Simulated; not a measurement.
**CH₄BClSi: a spread of methods and bases**

Aim: run CH₄BClSi under a spread of inputs, and see what each costs and gives.

Computed with an electronic-structure code, Gaussian basis. Level: the settings change from run to run.

## Step 1: The molecule

The structure was relaxed beforehand with PBE0-D4 in a triple-zeta def2 set.

8 atoms, charge 0, spin multiplicity 1.

Atoms are counted from 1 here; the program's logs count them from 0.

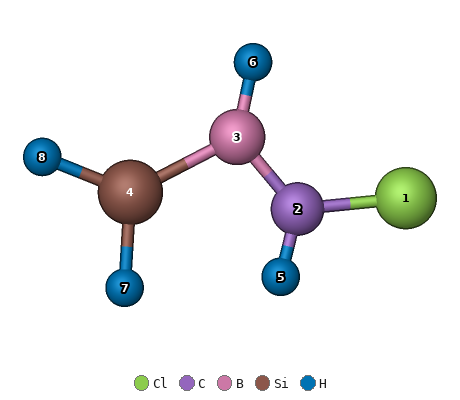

The geometry (chlorine green, carbon purple, boron pink, silicon brown, hydrogen blue); atoms are numbered from 1 in the order of the file.

## Step 2: revPBE/cc-pVTZ

Set apart from the defaults: density fitting with cc-pVTZ-jkfit, a point charge of 0.50 e beside it, D3(BJ) dispersion, the search for lower states set to light.

in.yaml

```yaml
crystal:
  periodic: [false, false, false]
  atoms:
    - {symbol: Cl, position_ang: [-1.147895, 2.513950, -0.857524]}
    - {symbol: C, position_ang: [-0.437811, 0.979008, -0.592862]}
    - {symbol: B, position_ang: [-0.178525, 0.396719, 0.728622]}
    - {symbol: Si, position_ang: [0.594048, -1.275025, 0.317800]}
    - {symbol: H, position_ang: [-0.212339, 0.509680, -1.546643]}
    - {symbol: H, position_ang: [-0.409719, 0.877199, 1.791961]}
    - {symbol: H, position_ang: [0.797031, -1.688392, -1.095624]}
    - {symbol: H, position_ang: [1.087312, -2.370440, 1.198371]}
basis:
  gaussian: {orbitals: cc-pVTZ, fitting: {mean_field: cc-pVTZ-jkfit}, point_charges: [{charge: 0.50, position_ang: [4.550, -0.666, 0.585]}]}
hamiltonian: {xc: {name: revPBE}, dispersion: d3bj}
scf: {lower_state_search: light}
output: {forces: true}
```

Run with:

```bash
dft run in.yaml --threads 2 --pin off --events-out ev --progress --plain --max-ram 4352MiB
```

The log of the run, cut to the lines that bear on the results:

```text
Functional definition: revPBE
  name "revPBE"
  cite "Zhang & Yang, Phys. Rev. Lett. 80, 890 (1998) doi:10.1103/PhysRevLett.80.890"
  cite "Perdew, Burke & Ernzerhof, Phys. Rev. Lett. 77, 3865 (1996) doi:10.1103/PhysRevLett.77.3865"
[...]
520 factors; integrals over basis functions are off by at most 7.4e-1 eV
[...]
mean field -22173.72309264 eV, -814.8692937654 hartree, gradient 5.0e-5 eV, S^2 0.000000; 0 other end points of the search recorded, 0 dependent functions left out
[...]
reference -22173.72314411 eV, -814.8692956567 hartree; 23, 23 occupied and 161, 161 virtual orbitals, 520 factors
Total energy: -22174.18657304 eV, -814.8863263559 hartree
Atom 0 at    -1.147895     2.513950    -0.857524 Å, force    -0.197686     0.376948    -0.064799 eV/Å
Atom 1 at    -0.437811     0.979008    -0.592862 Å, force     0.009648     0.127004    -0.341967 eV/Å
Atom 2 at    -0.178525     0.396719     0.728622 Å, force     0.081119    -0.064755     0.518116 eV/Å
Atom 3 at     0.594048    -1.275025     0.317800 Å, force    -0.123557    -0.135913     0.075748 eV/Å
Atom 4 at    -0.212339     0.509680    -1.546643 Å, force     0.033512    -0.092045    -0.225385 eV/Å
Atom 5 at    -0.409719     0.877199     1.791961 Å, force    -0.011141     0.043371     0.104224 eV/Å
Atom 6 at     0.797031    -1.688392    -1.095624 Å, force     0.062078    -0.078991    -0.245462 eV/Å
Atom 7 at     1.087312    -2.370440     1.198371 Å, force     0.141727    -0.197421     0.169452 eV/Å
Dipole moment:    -0.048351    -0.220506    -0.193017 e Å
```

Run time: 1.5 s. Hardware: 2 threads of AMD EPYC 9B14, shared host.

Largest force 0.528 eV/Å, dipole 1.43 D.

## Step 3: PBEsol/ANO-RCC-VTZP

Set apart from the defaults: a grid of angular degree 47, D3(BJ) dispersion.

in.yaml: that of step 2 with these lines changed.

```diff
@@ -12,5 +12,3 @@
 basis:
-  gaussian: {orbitals: cc-pVTZ, fitting: {mean_field: cc-pVTZ-jkfit}, point_charges: [{charge: 0.50, position_ang: [4.550, -0.666, 0.585]}]}
-hamiltonian: {xc: {name: revPBE}, dispersion: d3bj}
-scf: {lower_state_search: light}
-output: {forces: true}
+  gaussian: {orbitals: ANO-RCC-VTZP, final_grid: {core_spheres: 20, valence_spheres: 16, degree: 47}}
+hamiltonian: {xc: {name: PBEsol}, dispersion: d3bj}
```

The command is unchanged.

The log of the run:

```text
Functional definition: PBEsol
  name "PBEsol"
  cite "Perdew et al., Phys. Rev. Lett. 100, 136406 (2008) doi:10.1103/PhysRevLett.100.136406"
  cite "Perdew, Burke & Ernzerhof, Phys. Rev. Lett. 77, 3865 (1996) doi:10.1103/PhysRevLett.77.3865"
  parent pbesol
  exchange = pbesol_x
  correlation = pbesol_c
1381 factors; their error is unknown
mean field evaluation 1: about -22169.7452 eV, gradient 6.2e1 eV
mean field evaluation 2: about -22115.0181 eV, gradient 1.3e2 eV
mean field evaluation 4: about -22174.8502 eV, gradient 3.6e1 eV
mean field evaluation 8: about -22180.4372 eV, gradient 1.9e-1 eV
mean field evaluation 16: about -22180.4035 eV, gradient 4.3e-4 eV
mean field -22180.40350127 eV, -815.1147942544 hartree, gradient 6.4e-5 eV, S^2 0.000000; 0 other end points of the search recorded, 0 dependent functions left out
reference -22180.40355857 eV, -815.1147963600 hartree; 23, 23 occupied and 161, 161 virtual orbitals, 1381 factors
Total energy: -22180.48298447 eV, -815.1177152079 hartree
Relativity: scalar
```

Wall time 4.4 s (2 threads of AMD EPYC 9B14, shared host); peak memory 0.32 GiB.

## Step 4: r2SCAN/cc-pVTZ

Set apart from the defaults: charge -1, multiplicity 2, coordinates scaled by 1.25, D3(BJ) dispersion.

in.yaml

```yaml
crystal:
  periodic: [false, false, false]
  atoms:
    - {symbol: Cl, position_ang: [-1.434869, 3.142438, -1.071905]}
    - {symbol: C, position_ang: [-0.547264, 1.223760, -0.741077]}
    - {symbol: B, position_ang: [-0.223156, 0.495899, 0.910778]}
    - {symbol: Si, position_ang: [0.742560, -1.593782, 0.397250]}
    - {symbol: H, position_ang: [-0.265424, 0.637100, -1.933304]}
    - {symbol: H, position_ang: [-0.512149, 1.096499, 2.239951]}
    - {symbol: H, position_ang: [0.996289, -2.110490, -1.369530]}
    - {symbol: H, position_ang: [1.359140, -2.963050, 1.497964]}
basis:
  gaussian: {orbitals: cc-pVTZ}
total_charge: -1
magnetization: {spin_polarized: true, initial_magnetization: 1}
hamiltonian: {xc: {name: r2SCAN}, dispersion: d3bj}
output: {forces: true}
```

Same command.

The log of the run, cut to the lines that bear on the results:

```text
Warning: the engine holds no damping parameters fitted to this dispersion correction and functional, so the run takes those fitted to r2scan beside the three-body term, which d3bj leaves out (hamiltonian.dispersion, under Limitations)
Functional definition: r2SCAN
  name "r2SCAN"
  cite "Furness, Kaplan, Ning, Perdew & Sun, J. Phys. Chem. Lett. 11, 8208 (2020) doi:10.1021/acs.jpclett.0c02405"
  cite "Furness, Kaplan, Ning, Perdew & Sun, J. Phys. Chem. Lett. 11, 9248 (2020) doi:10.1021/acs.jpclett.0c03077"
  parent r2scan
[...]
1164 factors; their error is unknown
[...]
mean field -22171.35549284 eV, -814.7822860774 hartree, gradient 5.2e-5 eV, S^2 0.967757; 4 other end points of the search recorded, 0 dependent functions left out
[...]
reference -22171.35550819 eV, -814.7822866415 hartree; 24, 23 occupied and 160, 161 virtual orbitals, 1164 factors
Total energy: -22171.41448716 eV, -814.7844540787 hartree
Atom 0 at    -1.434869     3.142438    -1.071905 Å, force     1.124079    -2.425158     0.386897 eV/Å
Atom 1 at    -0.547264     1.223760    -0.741077 Å, force     0.931715    -2.026205     0.615249 eV/Å
Atom 2 at    -0.223156     0.495899     0.910778 Å, force    -0.529330     1.160411    -2.268488 eV/Å
Atom 3 at     0.742560    -1.593782     0.397250 Å, force     0.068255    -0.141633    -0.424929 eV/Å
Atom 4 at    -0.265424     0.637100    -1.933304 Å, force    -1.042709     2.182019     3.771769 eV/Å
Atom 5 at    -0.512149     1.096499     2.239951 Å, force     0.717432    -1.494954    -3.142974 eV/Å
Atom 6 at     0.996289    -2.110490    -1.369530 Å, force    -0.352637     0.711486     2.671400 eV/Å
Atom 7 at     1.359140    -2.963050     1.497964 Å, force    -0.916805     2.034035    -1.608925 eV/Å
Dipole moment:    -0.107386     0.236238    -0.243566 e Å
```

It took 11 s on 2 threads of AMD EPYC 9B14, shared host; peak memory 0.33 GiB.

Largest force 4.480 eV/Å, ⟨S²⟩ 0.968. The spin excess of 0.22 shows a contaminated determinant.

## Step 5: CCSD(T)/6-31G*

This run has 2 DIIS vectors.

in.yaml

```yaml
crystal:
  periodic: [false, false, false]
  atoms:
    - {symbol: Cl, position_ang: [-1.147895, 2.513950, -0.857524]}
    - {symbol: C, position_ang: [-0.437811, 0.979008, -0.592862]}
    - {symbol: B, position_ang: [-0.178525, 0.396719, 0.728622]}
    - {symbol: Si, position_ang: [0.594048, -1.275025, 0.317800]}
    - {symbol: H, position_ang: [-0.212339, 0.509680, -1.546643]}
    - {symbol: H, position_ang: [-0.409719, 0.877199, 1.791961]}
    - {symbol: H, position_ang: [0.797031, -1.688392, -1.095624]}
    - {symbol: H, position_ang: [1.087312, -2.370440, 1.198371]}
basis:
  gaussian: {orbitals: "6-31G*"}
hamiltonian: {xc: {name: HF}}
correlation: {method: ccsd_t, diis_vectors: 2}
```

The command is unchanged.

The log of the run, cut to the lines that bear on the results:

```text
Functional definition: HF
  name "HF"
  cite "Fock, Z. Phys. 61, 126 (1930) doi:10.1007/BF01340294"
  parent pbe
[...]
745 factors; integrals over basis functions are off by at most 8.2e-4 eV
[...]
mean field -22127.63347288 eV, -813.1755314797 hartree, gradient 1.3e-6 eV, S^2 0.000000; 0 other end points of the search recorded, 0 dependent functions left out; unrestricted orbitals would lower it
12 core orbitals not correlated: weight in the atoms' cores, before any rotation towards them, 1.000 or more for the frozen orbitals, at most 0.000 for the correlated occupied ones
reference -22127.63347288 eV, -813.1755314797 hartree; 11, 11 occupied and 53, 53 virtual orbitals, 745 factors
second order -11.66080898 eV of doubles, -0.00000000 eV of singles
cycle   1  -12.27988698 eV  change   -6.2e-1 eV  update   1.0e-1
[...]
cycle  13  -12.81398512 eV  change    9.3e-6 eV  update   2.0e-5
perturbative correction -0.56788377 eV, -0.0208693435 hartree
Total energy: -22141.01534177 eV, -813.6673060907 hartree
```

It took 1.8 s on 2 threads of AMD EPYC 9B14, shared host.

T1 0.017.

## Step 6: r2SCANh/def2-mTZVP

This run has density fitting with def2-universal-jkfit, a point charge of -1.00 e beside it, high accuracy.

in.yaml: that of step 5 with these lines changed.

```diff
@@ -12,4 +12,5 @@
 basis:
-  gaussian: {orbitals: "6-31G*"}
-hamiltonian: {xc: {name: HF}}
-correlation: {method: ccsd_t, diis_vectors: 2}
+  gaussian: {orbitals: def2-mTZVP, fitting: {mean_field: def2-universal-jkfit}, point_charges: [{charge: -1.00, position_ang: [4.542, 0.065, -0.414]}]}
+hamiltonian: {xc: {name: r2SCANh}}
+accuracy: high
+output: {forces: true}
```

Launched as before.

The log of the run, cut to the lines that bear on the results:

```text
Functional definition: r2SCANh
  name "r2SCANh"
  cite "Bursch, Neugebauer, Ehlert & Grimme, J. Chem. Phys. 156, 134105 (2022) doi:10.1063/5.0086040"
  cite "Furness, Kaplan, Ning, Perdew & Sun, J. Phys. Chem. Lett. 11, 8208 (2020) doi:10.1021/acs.jpclett.0c02405"
  cite "Furness, Kaplan, Ning, Perdew & Sun, J. Phys. Chem. Lett. 11, 9248 (2020) doi:10.1021/acs.jpclett.0c03077"
  parent r2scan
[...]
478 factors; integrals over basis functions are off by at most 6.4e-1 eV
[...]
mean field -22174.61087712 eV, -814.9019192432 hartree, gradient 7.7e-8 eV, S^2 0.000000; 0 other end points of the search recorded, 0 dependent functions left out
[...]
reference -22174.61087793 eV, -814.9019192727 hartree; 23, 23 occupied and 71, 71 virtual orbitals, 478 factors
Total energy: -22174.61087793 eV, -814.9019192727 hartree
Atom 0 at    -1.147895     2.513950    -0.857524 Å, force    -0.375709     0.908536    -0.159968 eV/Å
Atom 1 at    -0.437811     0.979008    -0.592862 Å, force     0.278981    -0.991340     0.276487 eV/Å
Atom 2 at    -0.178525     0.396719     0.728622 Å, force    -0.176337     0.076396    -0.140163 eV/Å
Atom 3 at     0.594048    -1.275025     0.317800 Å, force     0.637685     0.032944    -0.114670 eV/Å
Atom 4 at    -0.212339     0.509680    -1.546643 Å, force     0.017634     0.102645     0.043335 eV/Å
Atom 5 at    -0.409719     0.877199     1.791961 Å, force    -0.019297     0.010243    -0.025176 eV/Å
Atom 6 at     0.797031    -1.688392    -1.095624 Å, force    -0.087958    -0.011983     0.073548 eV/Å
Atom 7 at     1.087312    -2.370440     1.198371 Å, force    -0.089627    -0.001127     0.016237 eV/Å
Dipole moment:     0.551670    -0.643313    -0.119591 e Å
```

Run time: 4.2 s. Hardware: 2 threads of AMD EPYC 9B14, shared host.

Largest force 1.066 eV/Å, dipole 4.11 D.

(Continued in part 2 of 2.)
